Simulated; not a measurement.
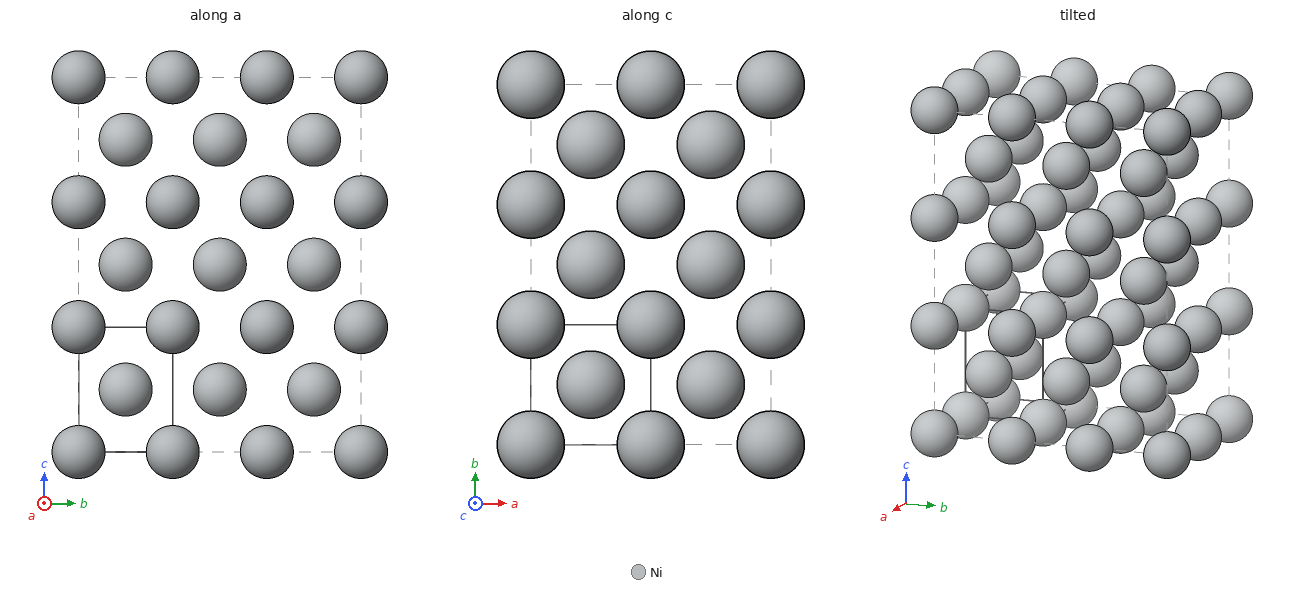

Crystal structure, spheres-only style, seen along the a axis, along the c axis and slightly off an axis. The structure is repeated 2×3×3 times; solid lines mark one conventional unit cell. Cell: a = 2.520 Å, b = 2.520 Å, c = 3.342 Å, α = 90.00°, β = 90.00°, γ = 90.00°.

- The element is nickel.
- The symmetry is that of I4/mmm (No. 139), on a body-centred tetragonal lattice.
- The cell holds two atoms.
- About every Ni there are twelve Ni in a cuboctahedral arrangement at about 2.4 to 2.5 Å.

It goes back to a structure as deposited in the Crystallography Open Database. It was relaxed with the program, DFT PBEsol, scalar-relativistic, plane waves, PAW under a constraint or pressure on the cell, so some stress remains.

At this level of theory the run's own cell isn't at rest (stretched, at -4 GPa), so its distances can differ from those at equilibrium, the more so the softer the solid.

Time and hardware: the PBEsol cell relaxation behind this needed 38 s of wall time on 4 threads of Arm Neoverse V1, with a peak memory of 0.64 GiB. The host was shared, and the program was a development build.
